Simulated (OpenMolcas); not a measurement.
# Re⁴⁺ among point charges: CASSCF and CASPT2 levels and susceptibility

How does a field of 6 point charges split the states of Re⁴⁺, and what χT follows?

Program: OpenMolcas 26.06. Level of theory: state-averaged CASSCF and CASPT2, spin-orbit coupling by RASSI with atomic mean-field integrals. These are calculated values, not measurements, unless marked.

## Step 1: Starting point

```
Species                           : Re⁴⁺ (rhenium, Z = 75, 71 electrons)
Basis                             : ANO-RCC-VDZP [7s6p4d2f1g], 68 functions
Scalar Hamiltonian                : DKH2, point nucleus
Inactive shells                   : 1s 2s 2p 3s 3p 3d 4s 4p 4d 4f 5s 5p
Active space                      : 3 electrons in 5 orbitals (5d)
Some configurations of this space : 5d³
Orbitals                          : optimised for each spin and parity, averaged over all roots
```

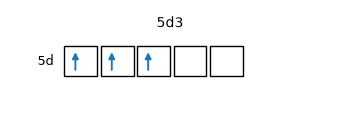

Occupation of the outer shells (arrows by Hund's rule).

The ion sits among 6 point charges of -1.5 e arranged as an octahedron (Oh), 1.91 Å from the ion.

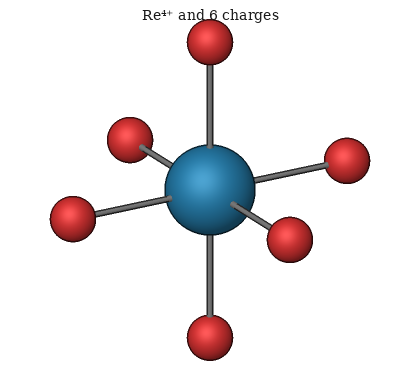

The ion and the point charges (red).

The work runs as a chain of OpenMolcas steps in one folder; each step below is one input file. Labels, J, g values, rates, χT and fits are worked out afterwards by a script from the matrices that RASSI stores. The input lists half of the charges; inversion (Group=XYZ) makes the rest.

## Step 2: One- and two-electron integrals

Contents of a.inp:

```
&GATEWAY
Coord
1

Re 0.0 0.0 0.0
Basis=ANO-RCC-VDZP
Group=XYZ
NoMove
AngMom=0.0 0.0 0.0
AMFI
XField
3 Angstrom 0
1.910000 0.000000 0.000000 -1.500000
0.000000 1.910000 0.000000 -1.500000
0.000000 0.000000 1.910000 -1.500000
&SEWARD
```

Command:

```console
> OMP_NUM_THREADS=1 MOLCAS_MEM=1689 MOLCAS_PROJECT=a pymolcas a.inp > a.log
```

Standard output:

```text
Basis set label: RE.ANO-RCC...7S6P4D2F1G.

      Electronic valence basis set:
      ------------------
      Associated Effective Charge  75.000000 au
      Associated Actual Charge     75.000000 au
      Nuclear Model: Point charge

      Shell  nPrim  nBasis  Cartesian Spherical Contaminant
         s      24       7        X
         p      21       6        X
         d      15       4                 X
         f      11       2                 X
         g       4       1                 X
                  Relativistic Douglas-Kroll-Hess integrals:
                    - DKH order of Hamiltonian: 2
                    - DKH order of Properties : 0
                  Atomic mean-field integrals
```

## Step 3: Reference wave functions, quartets of even parity, 10 roots

Contents of a.inp:

```
&RASSCF
FileOrb=start.orb
Symmetry=1
Spin=4
nActEl=3 0 0
Inactive=15 19
Ras2=5 0
CIRoot=10 10 1
SDav=10
CIMx=300
Iter=120 100
PrWF=0.3
OrbListing=Nothing
MaxOrb=0
>>> COPY $Project.JobIph JOB001
```

Command:

```console
> OMP_NUM_THREADS=1 MOLCAS_MEM=1689 MOLCAS_PROJECT=a pymolcas a.inp > a.log
```

start.orb holds the contracted functions of the basis, ordered by shell, or the orbitals of the step before.

Standard output, shortened:

```text
[...]
      Number of active orbitals                  5
[...]
      Spin quantum number                      1.5
[...]
      Active orbitals                            5   0
[...]
      Number of CSFs                            10
      Number of root(s) required                10
[...]
      Convergence after  9 iterations
[...]
      Natural orbitals and occupation numbers for root  1
      sym 1:   1.000000   1.000000  -0.000000   1.000000   0.000000
      Natural orbitals and occupation numbers for root  2
      sym 1:   0.050244   1.000000   0.050244   0.949756   0.949756
      Natural orbitals and occupation numbers for root  3
      sym 1:   0.770095   1.000000   0.229905   0.229905   0.770095
::    RASSCF root number  1 Total energy: -16683.39706116
::    RASSCF root number  2 Total energy: -16683.33986217
::    RASSCF root number  3 Total energy: -16683.33986217
[...]
::    RASSCF root number  7 Total energy: -16683.30811680
::    RASSCF root number  8 Total energy: -16683.25774676
::    RASSCF root number  9 Total energy: -16683.25774676
::    RASSCF root number 10 Total energy: -16683.25774676
```

## Step 4: Reference wave functions, doublets of even parity, 40 roots

Contents of a.inp:

```
&RASSCF
FileOrb=start.orb
Symmetry=1
Spin=2
nActEl=3 0 0
Inactive=15 19
Ras2=5 0
CIRoot=40 40 1
SDav=40
CIMx=300
Iter=120 100
PrWF=0.3
OrbListing=Nothing
MaxOrb=0
>>> COPY $Project.JobIph JOB002
```

Standard output, shortened:

```text
[...]
      Number of active orbitals                  5
[...]
      Spin quantum number                      0.5
[...]
      Active orbitals                            5   0
[...]
      Number of CSFs                            40
      Number of root(s) required                40
[...]
      Convergence after  7 iterations
[...]
      Natural orbitals and occupation numbers for root  1
      sym 1:   0.009649   0.958668   1.000290   0.993088   0.038305
      Natural orbitals and occupation numbers for root  2
      sym 1:   0.038305   1.009363   0.967741   0.974942   0.009649
      Natural orbitals and occupation numbers for root  3
      sym 1:   0.028513   0.992604   0.968475   0.995236   0.015173
::    RASSCF root number  1 Total energy: -16683.32738995
::    RASSCF root number  2 Total energy: -16683.32738995
::    RASSCF root number  3 Total energy: -16683.32393787
[...]
::    RASSCF root number 27 Total energy: -16683.20699140
::    RASSCF root number 28 Total energy: -16683.19479320
::    RASSCF root number 29 Total energy: -16683.19479320
::    RASSCF root number 30 Total energy: -16683.19479320
```

## Step 5: State interaction with spin-orbit coupling

Contents of a.inp:

```
&RASSI
NrOfJobIphs=2 10 40
1 2 3 4 5 6 7 8 9 10
1 2 3 4 5 6 7 8 9 10 11 12 13 14 15 16 17 18 19 20 21 22 23 24 25 26 27
28 29 30 31 32 33 34 35 36 37 38 39 40
IphNames
JOB001
JOB002
EJob
SpinOrbit
DIPRint=1.0
SOCoupling=1000.0
Subsets=2
Property=9
'ANGMOM' 1 'ANGMOM' 2 'ANGMOM' 3 'MLTPL  1' 1 'MLTPL  1' 2 'MLTPL  1' 3
'AMFI' 1 'AMFI' 2 'AMFI' 3
SOProperty=3
'ANGMOM' 1 'ANGMOM' 2 'ANGMOM' 3
```

Standard output, shortened:

```text
SPIN-FREE ENERGIES:
  (Shifted by EMIN (a.u.) =     -16683.3970611624)
 SF State       Relative EMIN(au)   Rel lowest level(eV)    D:o, cm**(-1)      L_eff
     1             0.0000000000        0.0000000000              0.0000         3.0
     2             0.0571989895        1.5564637966          12553.7271         3.0
     3             0.0571989895        1.5564637966          12553.7271         3.0
     4             0.0571989895        1.5564637966          12553.7271         3.0
    11             0.0696712158        1.8958503639          15291.0644         3.9
    12             0.0696712158        1.8958503639          15291.0644         3.9
    13             0.0731232927        1.9897861621          16048.7077         4.0
    14             0.0731232927        1.9897861621          16048.7077         4.0
    15             0.0731232927        1.9897861621          16048.7077         4.0
     5             0.0889443660        2.4202994966          19521.0319         2.5
[...]
Eigenvalues of complex Hamiltonian:
   -----------------------------------
  (Shifted by EMIN (a.u.) =     -16683.3970611624)
 SO State       Relative EMIN(au)   Rel lowest level(eV)    D:o, cm**(-1)     J-value
     1            -0.0175363245        0.0000000001              0.0000         2.0
     2            -0.0175363245        0.0000000000              0.0000         2.1
     3            -0.0175363245        0.0000000000              0.0000         2.0
     4            -0.0175363245        0.0000000001              0.0000         2.0
     5             0.0281511424        1.2432193069          10027.2399         2.4
     6             0.0281511424        1.2432193069          10027.2399         2.4
     7             0.0281511424        1.2432193073          10027.2399         2.4
     8             0.0281511424        1.2432193073          10027.2399         2.4
     9             0.0421775381        1.6248969792          13105.6780         2.2
    10             0.0421775381        1.6248969792          13105.6780         2.2
    11             0.0484048406        1.7943505114          14472.4129         2.7
[...]
```

These steps took 6.9 s in all on 1 thread, shared host.

Spin-free states, with their symmetry labels:

```tsv
state	degeneracy	E (cm-1)	free-ion L (%)
4A2	1	0	F (100)
4T2	3	12554	F (100)
2E	2	15291	G (64)
2T1	3	16049	G (44)
4T1	3	19521	F (71)
2T2	3	21999	D (46)
2A1	1	25472	G (100)
2T2	3	28234	G (58)
2T1	3	28608	H (52)
2E	2	30293	H (50)
4T1	3	30576	P (71)
2T1	3	33932	H (39)
2T2	3	39657	D (48)
2T1	3	41261	H (70)
2A2	1	41715	F (100)
2T2	3	44393	F (45)
2E	2	47676	D (52)
2T1	3	50199	F (77)
2E	2	65506	D (81)
2T2	3	67516	D (86)
```

With spin-orbit coupling:

| E (cm-1) | Degeneracy | Label | 2S+1 | g |
| --- | --- | --- | --- | --- |
| 0.0 | 4 | Γ8 | 4 |  |
| 10027 | 4 | Γ8 | 4 |  |
| 13106 | 2 | Γ7 | 4 | 0.98 0.98 0.98 |
| 14472 | 4 | Γ8 | 2 |  |
| 14522 | 2 | Γ6 | 4 | 2.09 2.09 2.09 |
| 15093 | 4 | Γ8 | 4 |  |
| 18005 | 4 | Γ8 | 2 |  |
| 19264 | 2 | Γ6 | 2 | 0.20 0.20 0.20 |
| 19365 | 2 | Γ7 | 4 | 0.69 0.69 0.69 |
| 22330 | 2 | Γ6 | 4 | 3.36 3.36 3.36 |
| 22830 | 4 | Γ8 | 4 |  |
| 26081 | 4 | Γ8 | 4 |  |
| 27658 | 4 | Γ8 | 2 |  |
| 28072 | 2 | Γ6 | 2 | 0.74 0.74 0.74 |
| 28622 | 2 | Γ7 | 2 | 1.13 1.13 1.13 |
| 29528 | 4 | Γ8 | 2 |  |
| 30689 | 2 | Γ7 | 2 | 0.12 0.12 0.12 |
| 30996 | 4 | Γ8 | 2 |  |
| 32031 | 2 | Γ6 | 2 | 1.79 1.79 1.79 |
| 33556 | 4 | Γ8 | 4 |  |
| 34581 | 2 | Γ6 | 2 | 2.46 2.46 2.46 |
| 35275 | 2 | Γ7 | 4 | 2.42 2.42 2.42 |
| 36713 | 4 | Γ8 | 2 |  |
| 37977 | 4 | Γ8 | 2 |  |

Principal g values are given for doublets only; a zero marks a field direction without first-order Zeeman splitting.

Powder χT (cm³ K/mol): 0.50 at 2 K, 0.50 at 5 K, 0.50 at 10 K, 0.50 at 20 K, 0.51 at 50 K, 0.51 at 100 K, 0.52 at 150 K, 0.53 at 200 K, 0.53 at 250 K, 0.54 at 300 K.

A ligand-field fit to the states below 45000 cm-1 gives 10Dq = 12890 cm-1, B = 814 cm-1 and C = 3285 cm-1 (C/B = 4.03), with a deviation of 148 cm-1.

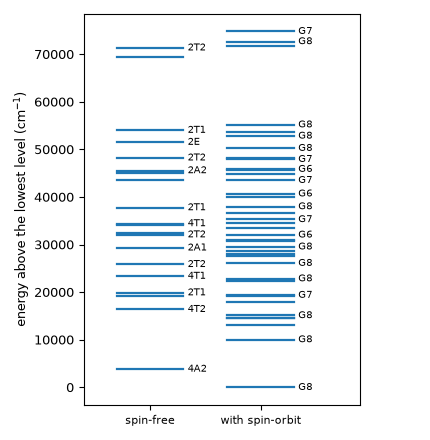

The states in the field without (left) and with (right) spin-orbit coupling.

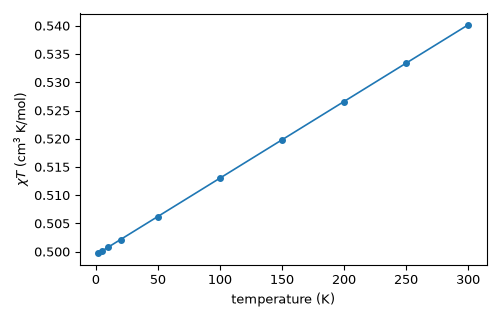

χT against temperature.

Orbitals of the lowest block (energies include the constant potential of the surroundings):

```tsv
shell	space	energy (hartree)	mean occupation	⟨r²⟩ (bohr²)
1s	inactive	-2642.0629	2.000	0.000416
2s	inactive	-462.9700	2.000	0.00679
2p	inactive	-405.6180	6.000	0.00563
3s	inactive	-108.8797	2.000	0.0443
3p	inactive	-91.5529	6.000	0.0450
3d	inactive	-71.0483	10.000	0.0377
4s	inactive	-23.2855	2.000	0.220
4p	inactive	-17.4683	6.000	0.248
4d	inactive	-9.8589	10.000	0.290
4f	inactive	-1.3873	14.000	0.403
5s	inactive	-2.8458	2.000	1.22
5p	inactive	-1.2328	6.000	1.60
5d	RAS2		3.000	3.10
```

## Step 6: CASPT2: IPEA 0.25, imaginary shift 0.1 (closed shells correlated: 5s 5p)

Contents of a.inp:

```
>>> COPY JOB001 $Project.JobIph
&CASPT2
Multistate=10 1 2 3 4 5 6 7 8 9 10
NoMult
Frozen=14 16
IPEA=0.25
Imaginary=0.1
MaxIter=60
WThr=0.0 0.3 0.05
PrWF=0.5
NoMix
>>> COPY JOB002 $Project.JobIph
&CASPT2
Multistate=40 1 2 3 4 5 6 7 8 9 10 11 12 13 14 15 16 17 18 19 20 21 22
23 24 25 26 27 28 29 30 31 32 33 34 35 36 37 38 39 40
NoMult
Frozen=14 16
IPEA=0.25
Imaginary=0.1
MaxIter=60
WThr=0.0 0.3 0.05
PrWF=0.5
NoMix
```

Command:

```console
> OMP_NUM_THREADS=1 MOLCAS_MEM=1689 MOLCAS_PROJECT=a pymolcas a.inp > a.log
```

Standard output:

```text
Orbital specifications:
      -----------------------

      Symmetry species                           1   2
                                                ag  au
      Frozen orbitals                           14  16
      Inactive orbitals                          1   3
      Active orbitals                            5   0
      Secondary orbitals                        16  13
      Deleted orbitals                           0   0
      Number of basis functions                 36  32
Type of calculation                        SS-CASPT2
      Fock operator                              state-specific
      IPEA shift                                 0.25
      Real shift                                 0.00
      Imaginary shift                            0.10
      The input orbitals will be transformed to quasi-canonical
Reference energy:      -16683.3970611624
      E2 (Non-variational):      -0.1759799704
      Shift correction:          -0.0000595207
      E2 (Variational):          -0.1760394911
      Total energy:          -16683.5731006534
      Residual norm:              0.0000008518
      Reference weight:           0.97069
      Contributions to the CASPT2 correlation energy
      Active & Virtual Only:         -0.0094420754
      One Inactive Excited:          -0.0739249814
      Two Inactive Excited:          -0.0926129136
Reference energy:      -16683.3398621729
      E2 (Non-variational):      -0.1751540774
      Shift correction:          -0.0000577613
      E2 (Variational):          -0.1752118388
      Total energy:          -16683.5150740116
      Residual norm:              0.0000000487
      Reference weight:           0.97098
      Contributions to the CASPT2 correlation energy
      Active & Virtual Only:         -0.0091871381
      One Inactive Excited:          -0.0743190312
      Two Inactive Excited:          -0.0916479082
::    CASPT2 Root  1     Total energy: -16683.57310065
::    CASPT2 Root  2     Total energy: -16683.51507401
::    CASPT2 Root  3     Total energy: -16683.51589163
::    CASPT2 Root  4     Total energy: -16683.51571729
::    CASPT2 Root  5     Total energy: -16683.48594045
::    CASPT2 Root  6     Total energy: -16683.48590779
::    CASPT2 Root  7     Total energy: -16683.48591072
::    CASPT2 Root  8     Total energy: -16683.43777412
::    CASPT2 Root  9     Total energy: -16683.43736666
::    CASPT2 Root 10     Total energy: -16683.43734533
Orbital specifications:
      -----------------------

      Symmetry species                           1   2
                                                ag  au
      Frozen orbitals                           14  16
      Inactive orbitals                          1   3
      Active orbitals                            5   0
      Secondary orbitals                        16  13
      Deleted orbitals                           0   0
      Number of basis functions                 36  32
Type of calculation                        SS-CASPT2
      Fock operator                              state-specific
      IPEA shift                                 0.25
      Real shift                                 0.00
      Imaginary shift                            0.10
      The input orbitals will be transformed to quasi-canonical
Reference energy:      -16683.3273899466
      E2 (Non-variational):      -0.1822766127
      Shift correction:          -0.0001014730
      E2 (Variational):          -0.1823780856
      Total energy:          -16683.5097680322
      Residual norm:              0.0000006461
      Reference weight:           0.96727
      Contributions to the CASPT2 correlation energy
      Active & Virtual Only:         -0.0135946747
      One Inactive Excited:          -0.0747259447
      Two Inactive Excited:          -0.0939559933
Reference energy:      -16683.3273899465
      E2 (Non-variational):      -0.1820450184
      Shift correction:          -0.0001040613
      E2 (Variational):          -0.1821490797
      Total energy:          -16683.5095390263
      Residual norm:              0.0000007759
      Reference weight:           0.96727
      Contributions to the CASPT2 correlation energy
      Active & Virtual Only:         -0.0136226018
      One Inactive Excited:          -0.0744664881
      Two Inactive Excited:          -0.0939559285
::    CASPT2 Root  1     Total energy: -16683.50976803
::    CASPT2 Root  2     Total energy: -16683.50953903
::    CASPT2 Root  3     Total energy: -16683.50671774
::    CASPT2 Root  4     Total energy: -16683.50667648
::    CASPT2 Root  5     Total energy: -16683.50667937
::    CASPT2 Root  6     Total energy: -16683.48184778
::    CASPT2 Root  7     Total energy: -16683.48176083
::    CASPT2 Root  8     Total energy: -16683.48177071
::    CASPT2 Root  9     Total energy: -16683.46278614
::    CASPT2 Root 10     Total energy: -16683.44891571
::    CASPT2 Root 11     Total energy: -16683.44918151
::    CASPT2 Root 12     Total energy: -16683.44870819
::    CASPT2 Root 13     Total energy: -16683.44905429
::    CASPT2 Root 14     Total energy: -16683.44867645
::    CASPT2 Root 15     Total energy: -16683.44946337
::    CASPT2 Root 16     Total energy: -16683.44275966
::    CASPT2 Root 17     Total energy: -16683.44248444
::    CASPT2 Root 18     Total energy: -16683.42845284
::    CASPT2 Root 19     Total energy: -16683.42842940
::    CASPT2 Root 20     Total energy: -16683.42827639
::    CASPT2 Root 21     Total energy: -16683.40339762
::    CASPT2 Root 22     Total energy: -16683.40336603
::    CASPT2 Root 23     Total energy: -16683.40314790
::    CASPT2 Root 24     Total energy: -16683.38723864
::    CASPT2 Root 25     Total energy: -16683.38714524
::    CASPT2 Root 26     Total energy: -16683.38709336
::    CASPT2 Root 27     Total energy: -16683.39655753
::    CASPT2 Root 28     Total energy: -16683.38012573
::    CASPT2 Root 29     Total energy: -16683.38020690
::    CASPT2 Root 30     Total energy: -16683.38024305
```

Time for this run: 3.5 s (1 thread, shared host).

SS-CASPT2: lowest energy less the reference's lowest, -0.1760 hartree; reference weights 0.961 to 0.971.

Spin-free states, with their symmetry labels:

```tsv
state	degeneracy	E (cm-1)	free-ion L (%)
4A2	1	0	F (100)
4T2	3	12628	F (100)
2E	2	13925	G (64)
2T1	3	14575	G (44)
4T1	3	19134	F (71)
2T2	3	20040	D (46)
2A1	1	24211	G (100)
2T1	3	27223	H (52)
2T2	3	27251	G (58)
2E	2	28637	H (50)
4T1	3	29762	P (71)
2T1	3	31761	H (39)
2T2	3	37266	D (48)
2A2	1	38747	F (100)
2T1	3	40809	H (70)
2T2	3	42339	F (45)
2E	2	45590	D (52)
2T1	3	47518	F (77)
2E	2	62188	D (81)
2T2	3	63991	D (86)
```

With spin-orbit coupling:

```json
{"E (cm-1)": "0", "Degeneracy": "4", "Label": "Γ8", "2S+1": "4", "g": ""}
{"E (cm-1)": "9590", "Degeneracy": "4", "Label": "Γ8", "2S+1": "4", "g": ""}
{"E (cm-1)": "13160", "Degeneracy": "2", "Label": "Γ7", "2S+1": "4", "g": "0.74 0.74 0.74"}
{"E (cm-1)": "13410", "Degeneracy": "4", "Label": "Γ8", "2S+1": "2", "g": ""}
{"E (cm-1)": "14070", "Degeneracy": "2", "Label": "Γ6", "2S+1": "2", "g": "1.75 1.75 1.75"}
{"E (cm-1)": "15080", "Degeneracy": "4", "Label": "Γ8", "2S+1": "4", "g": ""}
{"E (cm-1)": "17250", "Degeneracy": "4", "Label": "Γ8", "2S+1": "2", "g": ""}
{"E (cm-1)": "18650", "Degeneracy": "2", "Label": "Γ6", "2S+1": "4", "g": "0.59 0.59 0.59"}
{"E (cm-1)": "18820", "Degeneracy": "2", "Label": "Γ7", "2S+1": "4", "g": "0.90 0.90 0.90"}
{"E (cm-1)": "21700", "Degeneracy": "2", "Label": "Γ6", "2S+1": "4", "g": "3.42 3.42 3.42"}
{"E (cm-1)": "22120", "Degeneracy": "4", "Label": "Γ8", "2S+1": "4", "g": ""}
{"E (cm-1)": "25260", "Degeneracy": "4", "Label": "Γ8", "2S+1": "4", "g": ""}
{"E (cm-1)": "26760", "Degeneracy": "4", "Label": "Γ8", "2S+1": "4", "g": ""}
{"E (cm-1)": "27070", "Degeneracy": "2", "Label": "Γ6", "2S+1": "2", "g": "0.52 0.52 0.52"}
{"E (cm-1)": "27170", "Degeneracy": "2", "Label": "Γ7", "2S+1": "2", "g": "1.30 1.30 1.30"}
{"E (cm-1)": "28500", "Degeneracy": "4", "Label": "Γ8", "2S+1": "2", "g": ""}
{"E (cm-1)": "29830", "Degeneracy": "2", "Label": "Γ7", "2S+1": "2", "g": "0.09 0.09 0.09"}
{"E (cm-1)": "30120", "Degeneracy": "4", "Label": "Γ8", "2S+1": "2", "g": ""}
{"E (cm-1)": "31000", "Degeneracy": "2", "Label": "Γ6", "2S+1": "2", "g": "1.96 1.96 1.96"}
{"E (cm-1)": "32650", "Degeneracy": "4", "Label": "Γ8", "2S+1": "2", "g": ""}
{"E (cm-1)": "33220", "Degeneracy": "2", "Label": "Γ6", "2S+1": "2", "g": "2.21 2.21 2.21"}
{"E (cm-1)": "34460", "Degeneracy": "2", "Label": "Γ7", "2S+1": "4", "g": "2.38 2.38 2.38"}
{"E (cm-1)": "35430", "Degeneracy": "4", "Label": "Γ8", "2S+1": "2", "g": ""}
{"E (cm-1)": "36710", "Degeneracy": "4", "Label": "Γ8", "2S+1": "2", "g": ""}
```

Powder χT (cm³ K/mol): 0.47 at 2 K, 0.47 at 5 K, 0.47 at 10 K, 0.48 at 20 K, 0.48 at 50 K, 0.49 at 100 K, 0.49 at 150 K, 0.50 at 200 K, 0.51 at 250 K, 0.51 at 300 K.

## Step 7: The methods side by side

A. CASSCF
B. SS-CASPT2, IPEA 0.25, imaginary shift 0.1 (closed shells correlated: 5s 5p)

```tsv
method	ground state	first state of that spin (cm-1)	first gap with spin-orbit (cm-1)	χT at 300 K
A	4A2	4T2 12550	10027.2	0.54
B	4A2	4T2 12630	9592.3	0.51
```

## Step 8: Outcome

```
                                            quantity                                                                        value
                                              method  SS-CASPT2, IPEA 0.25, imaginary shift 0.1 (closed shells correlated: 5s 5p)
                              spin-free ground state                                              4A2, 1-fold in its orbital part
first state of the same spin within the active space                                                            4T2 at 12600 cm⁻¹
                                        lowest level                                                                    4-fold Γ8
                                          next level                                                                  9592.3 cm⁻¹
                                         χT at 300 K                                                               0.51 cm³ K/mol
                           effective moment at 300 K                                                                      2.03 μB
```

Cost by method:

```tsv
method	time of its own steps	time with the reference
A. CASSCF	6.9 s	6.9 s
B. SS-CASPT2, IPEA 0.25, imaginary shift 0.1, +5s 5p	3.5 s	10 s
```

Times are of one thread on a shared host.

In words: The spin-free ground state (4A2) comes to 100 % from free-ion F terms and keeps the highest spin of the shell. χT at 300 K is 0.51, against 1.88 cm³ K/mol for the spin alone, so spin-orbit coupling lowers it. CASPT2 does not keep the components of a term degenerate, and the means are used. The field of point charges can differ much from that of real complexes. This is an electrostatic model: the charges have no orbitals.
